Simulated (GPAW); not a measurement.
# Core-hole calculation of the Ag L₃ edge in TiAg (P4/mmm), part 2 of 3

What does one-electron theory with a core hole give for the Ag L₃ edge of TiAg (P4/mmm)?

GPAW 26.7.0; X-ray absorption from dipole matrix elements to empty bands, plane-wave PAW PBE.

So far. Step 2 (Ground state of the crystal): The mesh shows no gap, so the system is treated as a metal and the core electron is put at the Fermi level (neutral cell). Step 3 (Spectrum without a core hole, Ag atom 1): Main maxima below 30 eV (height): 1.6 eV (1.46), 10.0 eV (1.21), 17.6 eV (1.02) and 23.8 eV (1.25). At an L edge the dipole rule selects empty d and s states; the absorber's d shell is nominally full, so the onset shows only d character mixed into the empty bands.

## (5) Spectrum with XCH, Ag atom 1

The holes are 7.1 Å apart. In GPAW the data set carries the hole's charge, so charge=0 means a charged cell and charge=-1 a neutral one. The excited electron is kept in the cell, where it fills the lowest empty states and screens the hole. After the field has converged, empty bands are computed with the density fixed and the dipole matrix elements are summed.

Contents of xas.py:

```python
import numpy as np
from ase import Atoms
from ase.parallel import parprint, paropen
from gpaw import GPAW, PW, FermiDirac, Mixer, MixerDif, setup_paths
from gpaw.test import gen
setup_paths.insert(0, '.')
gen('Ag', name='fch2p', xcname='PBE', corehole=(2, 1, 1), write_xml=True)
from gpaw.mpi import world
world.barrier()

atoms = Atoms('Ag8Ti8',
    cell=[[5.804, 0, 4.077],
     [0, 5.804, 4.077],
     [-5.804, 0, 4.077]],
    scaled_positions=[[0, 0, 0],
     [0.5, 0, 0.5],
     [0.25, 0, 0.75],
     [0.25, 0.5, 0.25],
     [0.75, 0, 0.25],
     [0, 0.5, 0.5],
     [0.75, 0.5, 0.75],
     [0.5, 0.5, 0],
     [0.25, 0.25, 0],
     [0.75, 0.25, 0.5],
     [0.5, 0.25, 0.75],
     [0.5, 0.75, 0.25],
     [0, 0.25, 0.25],
     [0.25, 0.75, 0.5],
     [0, 0.75, 0.75],
     [0.75, 0.75, 0]],
    pbc=True)
atoms.calc = calc = GPAW(legacy_gpaw=True, mode=PW(430), xc='PBE', setups={0: 'fch2p'},
    kpts={'size': (4, 4, 4), 'gamma': True}, occupations=FermiDirac(0.1),
    charge=-1, mixer=Mixer(0.1, 5, 50), maxiter=150,
    convergence={'density': 0.0001}, txt='scf.txt')
energy = atoms.get_potential_energy() + calc.get_reference_energy()
ef = calc.get_fermi_level()
out = dict(energy=energy, fermi=ef, forces=atoms.get_forces().tolist())
parprint(f'all-electron energy {energy:.4f} eV, Fermi level {ef:.4f} eV')
ev = np.array([[calc.get_eigenvalues(k, s) for k in range(len(calc.get_ibz_k_points()))] for s in range(calc.get_number_of_spins())])
out['homo'], out['lumo'], out['counts'] = ev[ev < ef].max(), ev[ev > ef].min(), sorted(set((ev < ef).sum((0, 2)).tolist()))
out['filled'] = (ev[:, 0] < ef).sum(1).tolist()

from ase.units import Ha
from gpaw.xas import dipole_matrix_elements
nb = int(calc.get_number_of_electrons() / 2) + 206
top, nb = nb, nb + 8 + nb // 12
nscf = calc.fixed_density(kpts={'size': (5, 5, 5), 'gamma': True}, nbands=nb,
    convergence={'bands': top, 'eigenstates': 1e-5}, maxiter=60, txt='nscf.txt')
cell = atoms.cell.array
ops = [cell.T @ U.T @ np.linalg.inv(cell.T) for U in nscf.wfs.kd.symmetry.op_scc]
E = np.arange(-6, 34, 0.1)
fwhm = np.interp(E, [4, 25], [2.4, 3.5])
Y, X, zero, highest = 0, 0, 1e9, 1e9
for spin in range(nscf.get_number_of_spins()):
    wfs = nscf.wfs
    A = dipole_matrix_elements(wfs.setups[0])
    eps = np.zeros((wfs.kd.nibzkpts, nb))
    d = np.zeros((3, A.shape[1], wfs.kd.nibzkpts, nb), complex)
    for kpt in wfs.kpt_u:
        if kpt.s == spin and 0 in kpt.P_ani:
            eps[kpt.k] = kpt.eps_n * Ha
            d[:, :, kpt.k] = (kpt.weight * wfs.nspins / 2) ** 0.5 * np.inner(A, kpt.P_ani[0])
    world.sum(eps)
    world.sum(d)
    T = np.einsum('amkn,bmkn->abkn', d, d.conj()).real
    T = sum(np.einsum('ai,ijkn,bj->abkn', R, T, R) for R in ops) / len(ops)
    empty = eps > ef
    zero, highest = min(zero, eps[empty].min()), min(highest, eps[:, top - 1].min())
    lines = [(eps, T, empty)] if spin == 0 else lines + [(eps, T, empty)]
for eps, T, empty in lines:
    f = np.einsum('aakn->akn', T).reshape(3, -1)
    x = eps.ravel() - zero
    w = np.interp(x, E, fwhm) / 2.35482
    g = np.exp(-0.5 * ((E[:, None] - x) / w) ** 2) / (w * (2 * np.pi) ** 0.5)
    Y = Y + (f * empty.ravel()) @ g.T
    X = X + (f * ~empty.ravel()) @ g.T
out.update(E=E.round(2).tolist(), xas=Y.tolist(), xes=X.tolist(), zero=zero, valid=highest - zero, nk=len(eps), nb=nb)
for i in range(0, len(E), 10):
    parprint(f'{E[i]:7.2f}', *(f'{v:10.3e}' for v in Y[:, i]))
import json
with paropen('out.json', 'w') as f:
    json.dump(out, f)
```

Run with:

```
> OMP_NUM_THREADS=1 mpirun -n 4 gpaw python xas.py
```

Numbers of over 12 decimals in the logs are rounded to 6 here.

What it wrote:

```text
Input parameters:
  charge: -1
  convergence: {density: 0.0001}
  kpts: {gamma: True,
         size: (4, 4, 4)}
  maxiter: 150
  mixer: {backend: pulay,
          beta: 0.1,
          method: separate,
          nmaxold: 5,
          weight: 50}
  mode: {ecut: 430.0,
         name: pw}
  occupations: {fixmagmom: False,
                name: fermi-dirac,
                width: 0.1}
  setups: {0: fch2p}
  xc: PBE

Initialize ...

[... PAW data sets ...]

Reference energy: -1339169.894705  # eV

Spin-paired calculation

[... convergence settings ...]
Symmetries present (total): 16
  [... symmetry matrices ...]

64 k-points: 4 x 4 x 4 Monkhorst-Pack grid + [1/8,1/8,1/8]
13 k-points in the irreducible part of the Brillouin zone
       k-points in crystal coordinates                weights
   0:     0.00000000    0.00000000    0.00000000          1/64
   1:     0.25000000   -0.25000000    0.25000000          2/64
   2:     0.25000000    0.00000000   -0.25000000          4/64
   3:     0.25000000    0.25000000   -0.25000000          4/64
   4:     0.25000000    0.25000000    0.00000000          8/64
   5:     0.25000000    0.25000000    0.25000000          2/64
   6:     0.50000000    0.00000000    0.50000000          2/64
   7:     0.50000000    0.25000000   -0.25000000         16/64
   8:     0.50000000    0.25000000    0.00000000          8/64
   9:     0.50000000    0.25000000    0.50000000          4/64
          ...
  12:     0.50000000    0.50000000    0.50000000          1/64

Wave functions: Plane wave expansion
  Cutoff energy: 430.000 eV
  Number of coefficients (min, max): 5473, 5594
  Pulay-stress correction: 0.000000 eV/Ang^3 (de/decut=0.000000)
  Using FFTW library
  Wavefunction extrapolation:
    Improved wavefunction reuse through dual PAW basis

Occupation numbers: Fermi-Dirac:
  width: 0.1000  # eV

Eigensolver
   Davidson(niter=2)

Densities:
  Coarse grid: 35*35*35 grid
  Fine grid: 70*70*70 grid
  Total Charge: 0.000000

Density mixing:
  Method: separate
  Backend: pulay
  Linear mixing parameter: 0.1
  old densities: 5
  Width of damping distribution: 1.1
  Damping of long wavelength oscillations: 50

[... Hamiltonian set-up ...]
Number of atoms: 16
Number of atomic orbitals: 200
Number of bands in calculation: 144
Number of valence electrons: 233
Bands to converge: occupied

... initialized

Initializing position-dependent things.

Density initialized from atomic densities
Creating initial wave functions:
  144 bands from LCAO basis set

                   Ag
          Ti     Ti     Ti     Ti

               Ti     Ti

            Ag     Ag      Ag
           Ag     Ag     Ag

               Ti     Ti

                  Ag

Atomic positions and initial magnetic moments

Positions:
   0 Ag     0.000000    0.000000    0.000000    ( 0.0000,  0.0000,  0.0000)
   1 Ag     0.000000    0.000000    4.077000    ( 0.0000,  0.0000,  0.0000)
   2 Ag    -2.902000    0.000000    4.077000    ( 0.0000,  0.0000,  0.0000)
   3 Ag     0.000000    2.902000    4.077000    ( 0.0000,  0.0000,  0.0000)
   4 Ag     2.902000    0.000000    4.077000    ( 0.0000,  0.0000,  0.0000)
   5 Ag    -2.902000    2.902000    4.077000    ( 0.0000,  0.0000,  0.0000)
   6 Ag    -0.000000    2.902000    8.154000    ( 0.0000,  0.0000,  0.0000)
[...]
13 Ti    -1.451000    4.353000    6.115500    ( 0.0000,  0.0000,  0.0000)
  14 Ti    -4.353000    4.353000    6.115500    ( 0.0000,  0.0000,  0.0000)
  15 Ti     4.353000    4.353000    6.115500    ( 0.0000,  0.0000,  0.0000)

Unit cell:
           periodic     x           y           z      points  spacing
  1. axis:    yes    5.804000    0.000000    4.077000    35     0.1653
  2. axis:    yes    0.000000    5.804000    4.077000    35     0.1658
  3. axis:    yes   -5.804000    0.000000    4.077000    35     0.1653

  Lengths:   7.092838   7.092838   7.092838
  Angles:   70.706882 109.828016  70.706882

Effective grid spacing dv^(1/3) = 0.1857

iter:   1   -99.515846
iter:   2   -86.253596   -0.61  -1.25
iter:   3   -82.548481   -0.94  -1.43
iter:   4   -81.788710   -1.34  -1.64
iter:   5   -81.654827   -1.65  -1.93
iter:   6   -81.522543   -2.50  -2.02
iter:   7   -81.540375   -2.52  -2.40
iter:   8   -81.513301c  -2.83  -2.63
iter:   9   -81.507214c  -3.50  -3.03
iter:  10   -81.506316c  -4.65  -3.21
iter:  11   -81.506309c  -4.22  -3.28
iter:  12   -81.505958c  -5.26  -3.43
iter:  13   -81.506274c  -4.88  -3.60
iter:  14   -81.506176c  -5.91  -3.64
iter:  15   -81.505901c  -5.28  -3.83
iter:  16   -81.506062c  -5.82  -4.11c
iter:  17   -81.505938c  -6.14  -4.13c
iter:  18   -81.505877c  -6.04  -4.54c
iter:  19   -81.505897c  -6.91  -4.61c
iter:  20   -81.505878c  -7.28  -4.97c
iter:  21   -81.505885c  -8.29c -4.91c

Converged after 21 iterations.

Dipole moment: (0.000000, -0.000000, -0.000000) |e|*Ang

Energy contributions relative to reference atoms: (reference = -1339169.894705)

Kinetic:         +7.855402
Potential:      -21.718885
External:        +0.000000
XC:             -69.487037
Entropy (-ST):   -0.715121
Local:           +2.202196
SIC:             +0.000000
--------------------------
Free energy:    -81.863446
Extrapolated:   -81.505885

Showing only first 2 kpts
 Kpt  Band  Eigenvalues  Occupancy
  0   114      8.36583    1.94177
  0   115      8.55829    1.65906
  0   116      9.25148    0.00946
  0   117      9.29491    0.00613

  1   114      8.15814    1.99251
  1   115      8.16090    1.99230
  1   116      8.54691    1.69005
[...]
Fermi level: 8.71652

No gap
No difference between direct/indirect transitions

Forces in eV/Ang:
  0 Ag    0.00000    0.00000    0.00000
  1 Ag    0.00000    0.00000   -0.00000
  2 Ag    0.10501    0.00000    0.00000
  3 Ag    0.00000   -0.10501    0.00000
  4 Ag   -0.10501    0.00000    0.00000
  5 Ag    0.00000   -0.00000    0.00000
  6 Ag    0.00000    0.10501    0.00000
[...]
13 Ti   -0.09856   -0.09856    0.19083
 14 Ti    0.09856   -0.09856   -0.19083
 15 Ti   -0.09856   -0.09856   -0.19083
Scalar-relativistic atomic PBE calculation for Ag (Silver, Z=47)
Core hole in 2p state (2p occupation: 5.0)
750 radial gridpoints.
|------------------------------------------------|
|------------------------------------------------|
[... the atom generator's iteration count ...]

Energy contributions:
-------------------------
Kinetic:    +5388.572391
XC:          -144.159728
Potential: -10433.159602
-------------------------
Total:      -5188.746940

state      eigenvalue         ekin         rmax
-----------------------------------------------
1s^2.0 :  -936.881598  1182.521368        0.020
2s^2.0 :  -141.110553   247.050468        0.113
2p^5.0 :  -127.566368   235.694848        0.091
3s^2.0 :   -26.684794    70.027837        0.329
3p^6.0 :   -22.113716    65.305008        0.320
3d^10.0:   -14.877319    59.903234        0.266
4s^2.0 :    -4.105579    17.917840        0.805
4p^6.0 :    -2.739812    15.038497        0.852
4d^10.0:    -0.763952     9.192619        0.978
5s^1.0 :    -0.469851     2.043573        2.270
5p^0.0 :    -0.268896     1.150635        2.876
-----------------------------------------------
(units: Bohr and Hartree)

Generating PAW setup
Kinetic energy of the core from tauc = 5337.202345141231
Cutoffs:
rc(s)=2.430
rc(p)=2.510
rc(d)=2.230
rc(vbar)=2.460
rc(comp)=2.370
rc(nct)=2.510

Kinetic energy of the core states: 5204.371648
Charge: 1.0
Core electrons: 29.0
Valence electrons: 17.0
Pseudo-core charge: 0.052174
Shape function alpha=1.780
Pseudo-electron charge 5.117194
state    eigenvalue         norm
--------------------------------
5s(1) :    -0.469851     1.101693
*s    :     0.530149
4p(6) :    -2.739812     0.076224
5p(0) :    -0.268896     1.011933
4d(10):    -0.763952     0.350599
*d    :     0.236048
--------------------------------

Diagonalizing with gridspacing h=0.050

state   all-electron     PAW
-------------------------------
5s:      -0.469851    -0.470095
4p:      -2.739812    -2.740288
4d:      -0.763952    -0.764808
*f:                   -0.022195
-------------------------------
all-electron energy -1339251.4006 eV, Fermi level 8.7165 eV
[...]
31.00  3.046e-06  3.046e-06  2.938e-06
  32.00  3.043e-06  3.043e-06  2.917e-06
  33.00  2.979e-06  2.979e-06  2.869e-06
```

Run time: 17 min. Hardware: 4 MPI ranks of Arm Neoverse N1, shared host; peak memory 0.74 GiB.

The Ag L₃ spectrum, Ag atom 1, excited-electron core hole (neutral cell) (energy from the lowest empty level; intensity scaled to a mean of 1 over the first 20 eV; polarised curves are means over the symmetry-equivalent atoms):

```csv
E (eV),isotropic,ε ⊥ c,ε ∥ c
-2.0,0.03,0.03,0.03
-0.5,0.35,0.33,0.38
1.0,0.92,0.88,1.00
2.5,0.84,0.81,0.91
4.0,0.53,0.53,0.52
5.5,0.64,0.66,0.60
7.0,0.92,0.90,0.94
8.5,1.22,1.21,1.25
10.0,1.32,1.32,1.33
11.5,1.24,1.24,1.23
13.0,1.13,1.13,1.13
14.5,1.04,1.05,1.03
16.0,1.09,1.10,1.06
17.5,1.18,1.19,1.16
19.0,1.00,1.00,0.98
20.5,0.96,0.96,0.95
22.0,1.30,1.30,1.30
23.5,1.48,1.47,1.49
25.0,1.34,1.33,1.36
26.5,1.12,1.11,1.13
28.0,0.98,0.98,0.98
29.5,0.99,0.99,0.98
31.0,1.04,1.05,1.01
```

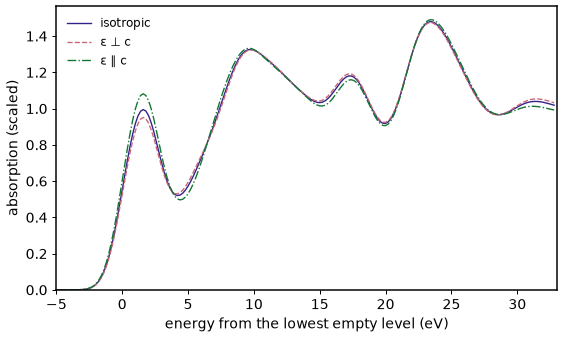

The Ag L₃ edge, Ag atom 1, excited-electron core hole (neutral cell): main maxima at 9.8, 17.2 and 23.4 eV.

Main maxima below 30 eV (height): 1.6 eV (1.00), 9.8 eV (1.33), 17.2 eV (1.18) and 23.4 eV (1.48). 

## (6) Spectrum with FCH, Ag atom 1

The holes are 7.1 Å apart. In GPAW the data set carries the hole's charge, so charge=0 means a charged cell and charge=-1 a neutral one. The excited electron is left out and a uniform background balances the charge. After the field has converged, empty bands are computed with the density fixed and the dipole matrix elements are summed.

Changed against the first core-hole run: core hole to FCH.

Edit xas.py of step 5 so:

```diff
@@ -33,3 +33,3 @@
     kpts={'size': (4, 4, 4), 'gamma': True}, occupations=FermiDirac(0.1),
-    charge=-1, mixer=Mixer(0.1, 5, 50), maxiter=150,
+    charge=0, mixer=Mixer(0.1, 5, 50), maxiter=150,
     convergence={'density': 0.0001}, txt='scf.txt')
```

What it wrote:

```text
Input parameters:
  convergence: {density: 0.0001}
  kpts: {gamma: True,
         size: (4, 4, 4)}
  maxiter: 150
  mixer: {backend: pulay,
          beta: 0.1,
          method: separate,
          nmaxold: 5,
          weight: 50}
  mode: {ecut: 430.0,
         name: pw}
  occupations: {fixmagmom: False,
                name: fermi-dirac,
                width: 0.1}
  setups: {0: fch2p}
  xc: PBE

Initialize ...

[...]
*d    :     0.236048
--------------------------------

Diagonalizing with gridspacing h=0.050

state   all-electron     PAW
-------------------------------
5s:      -0.469851    -0.470095
4p:      -2.739812    -2.740288
4d:      -0.763952    -0.764808
*f:                   -0.022195
-------------------------------
all-electron energy -1339260.0744 eV, Fermi level 8.6447 eV
[...]
32.00  3.043e-06  3.043e-06  2.920e-06
  33.00  2.986e-06  2.986e-06  2.874e-06
[key lines of the parts left out:]
Converged after 20 iterations.
Dipole moment: (-0.000000, -0.000000, -0.000000) |e|*Ang
Free energy:    -90.543806
Fermi level: 8.64466
```

Wall time 16 min (4 MPI ranks); peak memory 0.73 GiB.

```
E (eV)  first run  this run
  -2.0       0.03      0.03
  -1.0       0.19      0.19
   0.0       0.55      0.56
   1.0       0.92      0.93
   2.0       0.96      0.96
   3.0       0.70      0.70
   4.0       0.53      0.52
   5.0       0.57      0.56
   6.0       0.73      0.71
   7.0       0.92      0.90
   8.0       1.13      1.11
   9.0       1.29      1.28
  10.0       1.32      1.32
  11.0       1.27      1.28
  12.0       1.21      1.22
  13.0       1.13      1.14
  14.0       1.07      1.08
  15.0       1.03      1.04
  16.0       1.09      1.08
  17.0       1.17      1.17
  18.0       1.14      1.15
  19.0       1.00      1.01
  20.0       0.92      0.92
  21.0       1.05      1.02
  22.0       1.30      1.27
  23.0       1.46      1.46
  24.0       1.46      1.47
  25.0       1.34      1.36
  26.0       1.19      1.21
  27.0       1.06      1.07
  28.0       0.98      0.99
  29.0       0.97      0.97
  30.0       1.01      1.01
  31.0       1.04      1.04
  32.0       1.03      1.04
```

Against the first run the r.m.s. difference is 1 %. The highest intensity below 24 eV goes from 23.4 eV (1.48) to 23.6 eV (1.48).

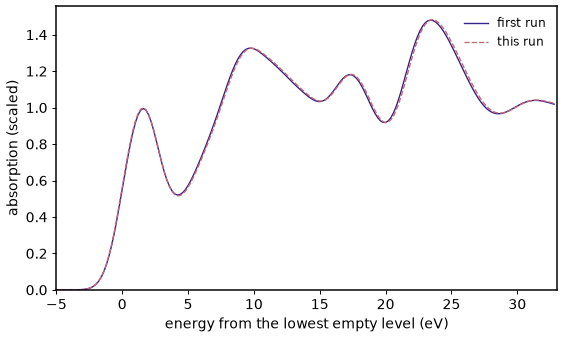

The effect of the change (core hole to FCH).

The photon energy of the zero moves by -0.03 eV.

## (7) Supercell without a hole, the energy reference

The cell and mesh change for the next run, so it gets a reference energy of its own.

Contents of scf.py:

```python
import numpy as np
from ase import Atoms
from ase.parallel import parprint, paropen
from gpaw import GPAW, PW, FermiDirac, Mixer, MixerDif, setup_paths
from gpaw.test import gen
setup_paths.insert(0, '.')
gen('Ag', name='nch2p', xcname='PBE', corehole=(2, 1, 0), write_xml=True)
from gpaw.mpi import world
world.barrier()

atoms = Atoms('Ag2Ti2',
    cell=[[-2.902, 2.902, 0],
     [-2.902, -2.902, 0],
     [2.902, 0, 4.077]],
    scaled_positions=[[0, 0, 0],
     [0.5, 0.5, 0],
     [0.25, 0.75, 0.5],
     [0.75, 0.25, 0.5]],
    pbc=True)
atoms.calc = calc = GPAW(legacy_gpaw=True, mode=PW(430), xc='PBE', setups={0: 'nch2p'},
    kpts={'size': (7, 7, 7), 'gamma': True}, occupations=FermiDirac(0.1),
    charge=0, mixer=Mixer(0.1, 5, 50), maxiter=150,
    convergence={'density': 0.0001}, txt='scf.txt')
energy = atoms.get_potential_energy() + calc.get_reference_energy()
ef = calc.get_fermi_level()
out = dict(energy=energy, fermi=ef, forces=atoms.get_forces().tolist())
parprint(f'all-electron energy {energy:.4f} eV, Fermi level {ef:.4f} eV')
ev = np.array([[calc.get_eigenvalues(k, s) for k in range(len(calc.get_ibz_k_points()))] for s in range(calc.get_number_of_spins())])
out['homo'], out['lumo'], out['counts'] = ev[ev < ef].max(), ev[ev > ef].min(), sorted(set((ev < ef).sum((0, 2)).tolist()))
out['filled'] = (ev[:, 0] < ef).sum(1).tolist()
import json
with paropen('out.json', 'w') as f:
    json.dump(out, f)
```

Run with:

```
> OMP_NUM_THREADS=1 mpirun -n 4 gpaw python scf.py
```

What it wrote:

```text
Input parameters:
  convergence: {density: 0.0001}
  kpts: {gamma: True,
         size: (7, 7, 7)}
  maxiter: 150
  mixer: {backend: pulay,
          beta: 0.1,
          method: separate,
          nmaxold: 5,
          weight: 50}
  mode: {ecut: 430.0,
         name: pw}
  occupations: {fixmagmom: False,
                name: fermi-dirac,
                width: 0.1}
  setups: {0: nch2p}
  xc: PBE

Initialize ...

[...]
warnings.warn(
<dir> UserWarning: Using symmetrized grid: (24,24,24).

  warnings.warn('Using symmetrized grid: ({},{},{}).\n'.format(*N_c))
<dir> UserWarning: Using symmetrized grid: (24,24,24).

  warnings.warn('Using symmetrized grid: ({},{},{}).\n'.format(*N_c))
<dir> UserWarning: Using symmetrized grid: (24,24,24).

  warnings.warn('Using symmetrized grid: ({},{},{}).\n'.format(*N_c))
all-electron energy -335662.2913 eV, Fermi level 8.6448 eV
[key lines of the parts left out:]
Converged after 16 iterations.
Dipole moment: (0.000000, -0.000000, -0.000000) |e|*Ang
Free energy:    -18.702211
Fermi level: 8.64477
```

The job ended after 36 s (4 MPI ranks; peak memory 0.21 GiB).

(Continued in part 3 of 3.)

[Banner, clock and machine lines of the logs are left out without a mark of their own.]

[Logs are printed without paths, hosts, clocks, repeated set-up lines and the standing remarks that a program may print on its own settings, such as how far it seeks lower states.]

[Hosts, paths, dates, database ids (printed as entryN), source tags and the programs' standing remarks are cut or masked in the printed files.]

[Lists of maxima count a maximum above −3 eV only where it reaches 4 % of the highest in the window and stands out from its surroundings by 2 % of it (1.5 % where it reaches 55 %); shoulders and weaker maxima are passed over, and of the rest the first, up to two pre-edge ones and the few strongest are named.]
